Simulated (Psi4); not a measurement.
# M06-L/6-31G(d) (spherical functions) run of SF6 (sulfur hexafluoride)

What is the vertical ionisation energy of SF6 (sulfur hexafluoride) at M06-L/6-31G* (spherical functions)? 

Program for the calculation: Psi4 1.11.

**What is known from experiment.**

The fluorine K-edge absorption of SF₆ gas was measured by photoion yield, with the photon energy calibrated against the Kγ line of helium-like oxygen. The first resonance, a₁g, lies at 688.448 ± 0.06 eV [1]. Earlier measurements tabulated with it fall within about 0.6 eV on either side [1]. Further peaks follow at 692.082, 694.217 and 696.296 eV, each ± 0.06 eV [1], and a t₂g resonance at 699.446 eV [3]. The middle three are blends, so each maximum is better compared with a simulated band than with a single transition. The accompanying TDDFT spectrum was shifted to match the first resonance [3], and therefore does not test its absolute energy.

For F 1s ionisation, an earlier XPS value of 694.6 eV is quoted beside an edge energy about 2.4 eV higher from the calibrated work [1]. The XPS value is the closer to the usual figure of about 695 eV. If it holds, the 696.296 eV peak lies above the threshold.

Hard X-ray photoelectron spectra of the gas show states with two 1s holes and one electron promoted to an empty valence orbital. Relative to the neutral ground state, the fluorine peaks lie near 1478.5 and 1485.0 eV, and the sulphur peak near 5168.5 eV with a shoulder near 5171.0 eV, all ± 0.7 eV [4]. Relativity raises the sulphur energies appreciably, so a calculation must include it.

Potassium-ion energy loss in K + SF₆ collisions gives vertical electron affinities of −2.77 ± 0.14 and −6.33 ± 0.10 eV from fitted peaks [2]. The second is related to a dissociative attachment resonance near 5.4 eV that yields F⁻, a mismatch of 0.9 eV being considered acceptable [2].

A weak feature at lower energy loss gives 0.95 ± 0.11 eV, attributed to intact SF₆⁻ and found to agree with earlier adiabatic affinities [2]. Its reading as a vertical affinity is doubtful, because the S–F bonds lengthen markedly on attachment. An earlier adiabatic value of 0.32 ± 0.15 eV at 0 K, also quoted there [2], is far below the usual value of about 1.0 eV.

Sources

[1] "A new benchmark of soft X-ray transition energies of Ne, CO2, and SF6: paving a pathway towards ppm accuracy" (2022, doi:10.1140/epjd/s10053-022-00355-0)
[2] "SF6 Negative Ion Formation in Charge Transfer Experiments" (2024, doi:10.3390/molecules29174118)
[3] "A new benchmark of soft X-ray transition energies of Ne, CO$_2$, and SF$_6$: paving a pathway towards ppm accuracy" (2022, arXiv:2203.03725)
[4] "Cationic double K-hole pre-edge states of CS2 and SF6" (2017, doi:10.1038/s41598-017-13607-6)

The runs below aren't set against these values.

**1. The structure to begin with**

SF6 has 7 atoms, charge 0, and is taken as a singlet. SMILES: `FS(F)(F)(F)(F)F`. The coordinates come from a PBE0-D4/def2-TZVP relaxation.

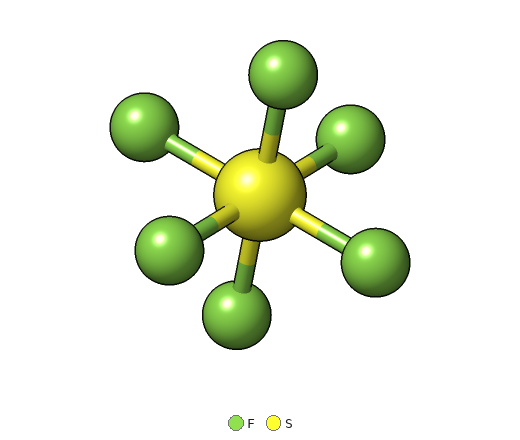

The structure, seen from a chosen angle (fluorine green, sulfur yellow).

**2. The energy at M06-L/6-31G(d) (spherical functions)**

f6s.inp reads:

```
memory 2200 mb

molecule {
  F     -0.566040    -1.308390     0.646140
  S      0.000000     0.000000     0.000000
  F      1.164640     0.012530     1.045590
  F     -1.164600    -0.012550    -1.045640
  F      0.565990     1.308430    -0.646120
  F     -0.879260     0.858880     0.969040
  F      0.879260    -0.858900    -0.969010
  symmetry c1
  no_reorient
  no_com
}

set globals {
  puream true
  e_convergence 1e-09
  d_convergence 1e-08
  scf_type pk
  dft_radial_points 99
  dft_spherical_points 590
}

energy_value = energy("m06-l/6-31G*")
```

Started as:

```console
$ psi4 f6s.inp f6s.out -n 1
```

f6s.out:

```text
[...]
  Running in c1 symmetry.
[...]
  Nuclear repulsion =  565.564093798421709
[...]
  Multiplicity = 1
[...]
  Nalpha       = 35
  Nbeta        = 35
[...]
    Number of basis functions: 102
[...]
   @RKS iter   1:  -996.83114088095283    5.73148e-01   7.82610e-03 ADIIS/DIIS
[...]
   @RKS iter   9:  -997.03229067637903   -2.72848e-12   4.24466e-09 DIIS
[...]
    Orbital Energies [Eh]
    ---------------------
    Doubly Occupied:
       1A    -88.994748     2A    -24.576814     3A    -24.576813
       4A    -24.576782     5A    -24.576742     6A    -24.576728
       7A    -24.576688     8A     -8.288845     9A     -6.201110
      10A     -6.201108    11A     -6.201105    12A     -1.381146
      13A     -1.265347    14A     -1.265326    15A     -1.265297
      16A     -1.217757    17A     -1.217731    18A     -0.778537
      19A     -0.629445    20A     -0.629435    21A     -0.629398
      22A     -0.509843    23A     -0.509819    24A     -0.509812
      25A     -0.492821    26A     -0.492796    27A     -0.425310
      28A     -0.425276    29A     -0.425271    30A     -0.420190
      31A     -0.420161    32A     -0.420148    33A     -0.380481
      34A     -0.380473    35A     -0.380460
[...]
  @RKS Final Energy:  -997.03229067637903
   => Energetics <=
    Nuclear Repulsion Energy =            565.5640937984217089
    One-Electron Energy =               -2508.9980026594839728
    Two-Electron Energy =                1035.1078571402265425
    DFT Exchange-Correlation Energy =     -88.7062389555433271
    Empirical Dispersion Energy =           0.0000000000000000
    VV10 Nonlocal Energy =                  0.0000000000000000
    Total Energy =                       -997.0322906763790343
[...]
 Multipole Moments:
 ------------------------------------------------------------------------------------
     Multipole            Electronic (a.u.)      Nuclear  (a.u.)        Total (a.u.)
 ------------------------------------------------------------------------------------
 L = 1.  Multiply by 2.5417464519 to convert [e a0] to [Debye]
 Dipole X            :          0.0001816           -0.0001701            0.0000115
 Dipole Y            :         -0.0000094            0.0000000           -0.0000094
 Dipole Z            :          0.0000007            0.0000000            0.0000007
 Magnitude           :                                                    0.0000149
[...]
```

Wall time 20 s (1 thread of AMD EPYC 9R45 (Zen 5), shared host); peak memory 1 GiB.

**3. The doublet cation at the same level**

input.in reads:

```
memory 2200 MB

molecule m {
  1 2
  F
  S 1 1.565178
  F 2 1.565184 1 90.00069
  F 2 1.565188 1 89.99998 3 179.99764
  F 2 1.565185 3 90.00017 1 179.99772
  F 2 1.565187 1 89.99809 4 90.0014
  F 2 1.56518 1 90.00085 6 179.99927
  symmetry c1
  no_reorient
  no_com
}

set {
  basis                6-31G*
  reference            uks
  puream               true
  e_convergence        1e-09
  d_convergence        1e-08
  scf_type             pk
  dft_radial_points    99
  dft_spherical_points 590
  maxiter              100
}

E, wfn = energy('m06-l', return_wfn=True)
print_variables()
```

Started as:

```console
$ psi4 input.in input.out -n 1
```

input.out:

```text
[...]
  Running in c1 symmetry.
[...]
  Nuclear repulsion =  565.564144245672878
[...]
  Multiplicity = 2
[...]
  Nalpha       = 35
  Nbeta        = 34
[...]
    Number of basis functions: 102
[...]
   @UKS iter   1:  -996.35396056602519    1.05032e+00   6.62567e-03 ADIIS/DIIS
[...]
   @UKS iter  20:  -996.51580635047094   -2.04636e-12   4.98451e-10 DIIS
[...]
   @S^2 Observed:                7.517026744E-01
[...]
    Orbital Energies [Eh]
    ---------------------
    Alpha Occupied:
       1A    -89.276043     2A    -24.885482     3A    -24.885464
       4A    -24.885453     5A    -24.885448     6A    -24.885406
       7A    -24.885396     8A     -8.572027     9A     -6.484133
      10A     -6.484130    11A     -6.484071    12A     -1.675589
      13A     -1.561410    14A     -1.561369    15A     -1.561169
      16A     -1.514375    17A     -1.514329    18A     -1.062103
      19A     -0.914509    20A     -0.914484    21A     -0.912721
      22A     -0.804724    23A     -0.804662    24A     -0.794090
      25A     -0.778009    26A     -0.777976    27A     -0.722934
      28A     -0.722897    29A     -0.722468    30A     -0.710509
      31A     -0.707776    32A     -0.707760    33A     -0.685108
      34A     -0.672494    35A     -0.672458
[...]
  @UKS Final Energy:  -996.51580635047094
   => Energetics <=
    Nuclear Repulsion Energy =            565.5641442456728782
    One-Electron Energy =               -2488.8174097585324489
    Two-Electron Energy =                1014.8640056642520904
    DFT Exchange-Correlation Energy =     -88.1265465018635155
    Empirical Dispersion Energy =           0.0000000000000000
    VV10 Nonlocal Energy =                  0.0000000000000000
    Total Energy =                       -996.5158063504709389
  UHF NO Occupations:
  HONO-2 :   33  A 1.9998264
  HONO-1 :   34  A 1.9998253
[...]
 Multipole Moments:
 ------------------------------------------------------------------------------------
     Multipole            Electronic (a.u.)      Nuclear  (a.u.)        Total (a.u.)
 ------------------------------------------------------------------------------------
 L = 1.  Multiply by 2.5417464519 to convert [e a0] to [Debye]
 Dipole X            :          0.0000004            0.0000010            0.0000014
 Dipole Y            :         -0.0000009           -0.0000016           -0.0000025
 Dipole Z            :          0.0000001            0.0000008            0.0000009
 Magnitude           :                                                    0.0000030
[...]
```

Run time: 65 s. Hardware: 1 thread of AMD EPYC 9R45 (Zen 5), shared host; peak memory 1 GiB.

**4. Results**

At M06-L/6-31G* (spherical functions):

```
                                          quantity          value
                         singlet SF6: total energy  -997.03229 Eh
                        singlet SF6: dipole moment         0.00 D
                          singlet SF6: HOMO energy      -10.35 eV
                          singlet SF6: LUMO energy       -1.78 eV
                        singlet SF6: HOMO–LUMO gap        8.58 eV
                      doublet cation: total energy  -996.51581 Eh
doublet cation: HOMO energy (highest over α and β)      -17.89 eV
 doublet cation: LUMO energy (lowest over α and β)      -17.74 eV
                              doublet cation: ⟨S²⟩          0.752
vertical ionisation energy (to the doublet cation)      14.054 eV
```

**Reading.** The vertical ionisation energy comes to 14.05 eV (324 kcal/mol). −ε(HOMO) before ionisation, 10.35 eV, is 3.70 eV below this ionisation energy.
